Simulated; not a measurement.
# TaNH+ (singlet): correlated methods under varied settings

Aim: run TaNH+ (singlet) at one geometry under a spread of methods and options, and see what each costs and gives.

The runs use an electronic-structure code, Gaussian basis; the settings change from run to run.

18 further runs of the same task are left out: 2 for a known fault of the program, 6 that didn't finish, 10 set aside as unsound or not needed. Runs told in other sessions of the task aren't counted.

**1. What is computed**

The geometry is a PBE0/def2-TZVP stationary point (not a proven minimum) of the parent state, kept for this charge and spin. No spin-orbit coupling is included. Elements past krypton take def2 core potentials.

3 atoms, charge 1, spin multiplicity 1.

Atoms are counted from 1 here; the program's logs count them from 0.

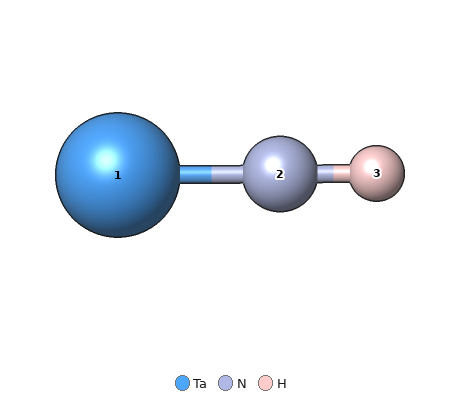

The structure; tantalum blue, nitrogen light blue, hydrogen pink; atoms are numbered from 1 in the order of the file.

As a file:

```
Ta    0.0000    0.0000    1.4777
N     0.0000    0.0000   -0.2309
H     0.0000    0.0000   -1.2469
```

**2. BCCD on RHF/def2-SVPD**

The input, in.yaml:

```yaml
crystal:
  periodic: [false, false, false]
  atoms:
    - {symbol: Ta, position_ang: [0.000000, 0.000000, 1.477728]}
    - {symbol: N, position_ang: [0.000000, 0.000000, -0.230873]}
    - {symbol: H, position_ang: [0.000000, 0.000000, -1.246855]}
basis:
  gaussian: {orbitals: def2-SVPD}
total_charge: 1
magnetization: {spin_polarized: false}
correlation: {method: bccd, electrons: outside_noble_gas}
output: {forces: true}
```

Started as:

```console
$ dft run in.yaml --threads 1 --pin off --events-out ev --progress --plain --max-ram 2393MiB
```

Standard output, shortened:

```text
Functional definition: HF
  name "HF"
  cite "Fock, Z. Phys. 61, 126 (1930) doi:10.1007/BF01340294"
  parent pbe
[...]
593 factors; integrals over basis functions are off by at most 1.2e-3 eV
[...]
mean field -3021.15561898 eV, -111.0254211848 hartree, gradient 9.2e-6 eV, S^2 0.000000; 4 other end points of the search recorded, 0 dependent functions left out; unrestricted orbitals would lower it
determinant -3021.15561898 eV, -111.0254211848 hartree, with singles and doubles -3029.53257421 eV, -111.3332686113 hartree
determinant -3020.43625912 eV, -110.9989851975 hartree, with singles and doubles -3028.33692767 eV, -111.2893294113 hartree
5 core orbitals not correlated: weight in the atoms' cores, before any rotation towards them, 0.985 or more for the frozen orbitals, at most 0.008 for the correlated occupied ones
reference -3021.15561898 eV, -111.0254211848 hartree; 5, 5 occupied and 53, 53 virtual orbitals, 593 factors
second order -8.39271413 eV of doubles, -0.00000000 eV of singles
cycle   1  -8.20205586 eV  change   -6.9e-2 eV  update   4.6e-2
[...]
cycle  16  -8.27532752 eV  change   -9.8e-7 eV  update   1.2e-6
WARN: the results are in doubt because among natural orbitals full CI differs from the method by -0.085 eV
[...]
Total energy: -3029.43094650 eV, -111.3295338619 hartree
Atom 0 at     0.000000     0.000000     1.477728 Å, force     0.000000    -0.000000     0.674873 eV/Å
Atom 1 at     0.000000     0.000000    -0.230873 Å, force    -0.000000    -0.000000    -0.360982 eV/Å
Atom 2 at     0.000000     0.000000    -1.246855 Å, force     0.000000     0.000000    -0.313891 eV/Å
Dipole moment:     0.000000     0.000000     0.209083 e Å
In doubt: among natural orbitals full CI differs from the method by -0.085 eV
```

It took 6 s on 1 thread of Arm Neoverse V1, shared host.

From the report: correlation -8.2753 eV; largest double amplitude 0.23. The program marks this result as in doubt; its last lines say why.

**3. CCSD on RHF/def2-SVP**

in.yaml, as its differences from that of step 2:

```diff
@@ -7,6 +7,5 @@
 basis:
-  gaussian: {orbitals: def2-SVPD}
+  gaussian: {orbitals: def2-SVP}
 total_charge: 1
 magnetization: {spin_polarized: false}
-correlation: {method: bccd, electrons: outside_noble_gas}
-output: {forces: true}
+correlation: {method: ccsd, electrons: all}
```

Launched as before.

Standard output, shortened:

```text
Functional definition: HF
  name "HF"
  cite "Fock, Z. Phys. 61, 126 (1930) doi:10.1007/BF01340294"
  parent pbe
[...]
512 factors; integrals over basis functions are off by at most 8.8e-4 eV
[...]
mean field -3021.05824088 eV, -111.0218426054 hartree, gradient 2.4e-6 eV, S^2 0.000000; 7 other end points of the search recorded, 0 dependent functions left out; unrestricted orbitals would lower it
determinant -3021.05824088 eV, -111.0218426054 hartree, with singles and doubles -3032.58482483 eV, -111.4454367525 hartree
determinant -3020.35543685 eV, -110.9960150337 hartree, with singles and doubles -3031.11002730 eV, -111.3912389432 hartree
determinant -3011.51242938 eV, -110.6710405032 hartree, with singles and doubles -3020.85701222 eV, -111.0144475885 hartree
reference -3021.05824088 eV, -111.0218426054 hartree; 10, 10 occupied and 41, 41 virtual orbitals, 512 factors
second order -11.87898455 eV of doubles, -0.00000000 eV of singles
cycle   1  -11.52456745 eV  change    2.0e-3 eV  update   4.4e-3
[...]
cycle  10  -11.53256514 eV  change   -1.6e-6 eV  update   3.1e-6
WARN: the results are in doubt because among natural orbitals full CI differs from the method by -0.092 eV
Total energy: -3032.59080602 eV, -111.4456565573 hartree
In doubt: among natural orbitals full CI differs from the method by -0.092 eV
```

Run time: 3 s. Hardware: 1 thread of Arm Neoverse V1, shared host.

From the report: correlation -11.5326 eV; T1 0.021; largest double amplitude 0.20. Mind the lines of doubt at the end of the log.

**4. BCCD(T)/def2-SVP**

in.yaml, as its differences from that of step 3:

```diff
@@ -9,3 +9,5 @@
 total_charge: 1
-magnetization: {spin_polarized: false}
-correlation: {method: ccsd, electrons: all}
+magnetization: {spin_polarized: true, initial_magnetization: 0}
+hamiltonian: {xc: {name: PBE0}}
+correlation: {method: bccd_t, electrons: outside_noble_gas, diis_vectors: 12}
+scf: {lower_state_search: light}
```

Launched as before.

Standard output, shortened:

```text
Functional definition: PBE0
  name "PBE0"
  cite "Adamo & Barone, J. Chem. Phys. 110, 6158 (1999) doi:10.1063/1.478522"
  cite "Perdew, Burke & Ernzerhof, Phys. Rev. Lett. 77, 3865 (1996) doi:10.1103/PhysRevLett.77.3865"
  parent pbe
[...]
512 factors; integrals over basis functions are off by at most 8.8e-4 eV
[...]
mean field -3044.68183494 eV, -111.8899936748 hartree, gradient 1.1e-6 eV, S^2 0.926385; 6 other end points of the search recorded, 0 dependent functions left out
5 core orbitals not correlated: weight in the atoms' cores, before any rotation towards them, 0.982 or more for the frozen orbitals, at most 0.011 for the correlated occupied ones
reference -3021.61413371 eV, -111.0422712903 hartree; 5, 5 occupied and 41, 41 virtual orbitals, 512 factors
second order -8.22191706 eV of doubles, -0.31169269 eV of singles
cycle   1  -6.73152704 eV  change     1.8e0 eV  update   2.1e-1
[...]
cycle  20  -7.70482882 eV  change   -6.3e-6 eV  update   6.9e-6
perturbative correction -0.55483888 eV, -0.0203899529 hartree
WARN: the results are in doubt because among natural orbitals the method converges to other amplitudes
Total energy: -3029.87380141 eV, -111.3458084796 hartree
In doubt: among natural orbitals the method converges to other amplitudes
```

Run time: 10 s. Hardware: 1 thread of Arm Neoverse V1, shared host.

From the report: ⟨S²⟩ of the determinant 0.926 (pure singlet: 0.00); correlation -8.2597 eV; largest double amplitude 0.13. The determinant of BCCD(T) (⟨S²⟩ 0.93) is far from a pure spin state, so its energy mixes those of several spin states; that is harmless only where they are near-degenerate. The program marks this result as in doubt; its last lines say why.

**5. BCCD(T) on UHF/def2-SVP**

in.yaml, as its differences from that of step 4:

```diff
@@ -10,4 +10,4 @@
 magnetization: {spin_polarized: true, initial_magnetization: 0}
-hamiltonian: {xc: {name: PBE0}}
-correlation: {method: bccd_t, electrons: outside_noble_gas, diis_vectors: 12}
-scf: {lower_state_search: light}
+correlation: {method: bccd_t, electrons: outside_noble_gas}
+scf: {lower_state_search: full}
+output: {forces: true}
```

Same command.

Standard output, shortened:

```text
Functional definition: HF
  name "HF"
  cite "Fock, Z. Phys. 61, 126 (1930) doi:10.1007/BF01340294"
  parent pbe
[...]
512 factors; integrals over basis functions are off by at most 8.8e-4 eV
[...]
mean field -3022.00904674 eV, -111.0567840766 hartree, gradient 2.3e-6 eV, S^2 1.004445; 40 other end points of the search recorded, 0 dependent functions left out
determinant -3022.00904674 eV, -111.0567840766 hartree, with singles and doubles -3029.39015126 eV, -111.3280346645 hartree
determinant -3021.49842453 eV, -111.0380190563 hartree, with singles and doubles -3029.03406090 eV, -111.3149485850 hartree
determinant -3021.03188566 eV, -111.0208740689 hartree, with singles and doubles -3028.16056254 eV, -111.2828481126 hartree
determinant -3020.13585298 eV, -110.9879454755 hartree, with singles and doubles -3027.73386028 eV, -111.2671670937 hartree
[...]
5 core orbitals not correlated: weight in the atoms' cores, before any rotation towards them, 0.984 or more for the frozen orbitals, at most 0.009 for the correlated occupied ones
reference -3022.00904674 eV, -111.0567840766 hartree; 5, 5 occupied and 41, 41 virtual orbitals, 512 factors
second order -7.47597086 eV of doubles, -0.00000000 eV of singles
cycle   1  -7.30940303 eV  change    1.0e-1 eV  update   3.3e-2
[...]
cycle  25  -7.34026207 eV  change   -6.7e-8 eV  update   1.0e-7
perturbative correction -0.54156319 eV, -0.0199020801 hartree
WARN: the results are in doubt because among natural orbitals the method converges to other amplitudes
[...]
Total energy: -3029.89087200 eV, -111.3464358123 hartree
Atom 0 at     0.000000     0.000000     1.477728 Å, force     0.000000     0.000000     2.036475 eV/Å
Atom 1 at     0.000000     0.000000    -0.230873 Å, force    -0.000000     0.000000    -1.617512 eV/Å
Atom 2 at     0.000000     0.000000    -1.246855 Å, force    -0.000000     0.000000    -0.418963 eV/Å
Dipole moment:    -0.000000     0.000000     0.277881 e Å
In doubt: among natural orbitals the method converges to other amplitudes
```

Run time: 29 s. Hardware: 1 thread of Arm Neoverse V1, shared host; peak memory 0.25 GiB.

From the report: ⟨S²⟩ of the determinant 1.004 (pure singlet: 0.00); correlation -7.8818 eV; largest double amplitude 0.12. The determinant of BCCD(T) (⟨S²⟩ 1.00) is far from a pure spin state, so its energy mixes those of several spin states; that is harmless only where they are near-degenerate. The program marks this result as in doubt; its last lines say why.

**6. BCCD(T)/def2-SVP**

in.yaml, as its differences from that of step 5:

```diff
@@ -9,5 +9,6 @@
 total_charge: 1
-magnetization: {spin_polarized: true, initial_magnetization: 0}
+magnetization: {spin_polarized: false}
+hamiltonian: {xc: {name: r2SCAN}, pseudopotentials: {relativity: scalar}}
 correlation: {method: bccd_t, electrons: outside_noble_gas}
+accuracy: high
 scf: {lower_state_search: full}
-output: {forces: true}
```

Launched as before.

Standard output, shortened:

```text
Functional definition: r2SCAN
  name "r2SCAN"
  cite "Furness, Kaplan, Ning, Perdew & Sun, J. Phys. Chem. Lett. 11, 8208 (2020) doi:10.1021/acs.jpclett.0c02405"
  cite "Furness, Kaplan, Ning, Perdew & Sun, J. Phys. Chem. Lett. 11, 9248 (2020) doi:10.1021/acs.jpclett.0c03077"
  parent r2scan
[...]
1016 factors; integrals over basis functions are off by at most 3.0e-9 eV
[...]
mean field -3046.44893436 eV, -111.9549333805 hartree, gradient 7.4e-8 eV, S^2 0.000000; 6 other end points of the search recorded, 0 dependent functions left out; unrestricted orbitals would lower it
[...]
unrestricted determinant -3022.75301527 eV, -111.0841244157 hartree, S^2 1.0046
5 core orbitals not correlated: weight in the atoms' cores, before any rotation towards them, 0.983 or more for the frozen orbitals, at most 0.010 for the correlated occupied ones
reference -3021.35633975 eV, -111.0327975371 hartree; 5, 5 occupied and 41, 41 virtual orbitals, 1016 factors
second order -8.86799333 eV of doubles, -0.40072276 eV of singles
cycle   1  -7.18086537 eV  change     2.0e0 eV  update   2.3e-1
[...]
cycle  28  -8.42118053 eV  change   2.3e-11 eV  update  4.4e-10
perturbative correction -0.66983112 eV, -0.0246158398 hartree
Total energy: -3030.44735140 eV, -111.3668860531 hartree
Relativity: scalar
```

Wall time 48 s (1 thread of Arm Neoverse V1, shared host).

From the report: correlation -9.0910 eV; largest double amplitude 0.24.

**7. The runs in one table**

 † marks a result that the program doubts.

```tsv
level	correlated	functions	energy (eV)	time
BCCD on RHF/def2-SVPD †	outside noble gas	63	-3029.4309	6 s
CCSD on RHF/def2-SVP †	all	51	-3032.5908	3 s
BCCD(T)/def2-SVP (on PBE0 orbitals) †	outside noble gas	51	-3029.8738	10 s
BCCD(T) on UHF/def2-SVP †	outside noble gas	51	-3029.8909	29 s
BCCD(T)/def2-SVP (on r2SCAN orbitals, relativity set)	outside noble gas	51	-3030.4474	48 s
```

**8. Summary of results**

```
quantity                                                        value
    runs                                                            5
quickest                                  CCSD on RHF/def2-SVP †, 3 s
 slowest  BCCD(T)/def2-SVP (on r2SCAN orbitals, relativity set), 48 s
```

**Reading.** Total energies in different bases, with other cores or another treatment of relativity can't be set against each other. BCCD(T)/def2-SVP (on r2SCAN orbitals, relativity set) took 16 times as long as CCSD on RHF/def2-SVP †; the jobs differ in more than the method.
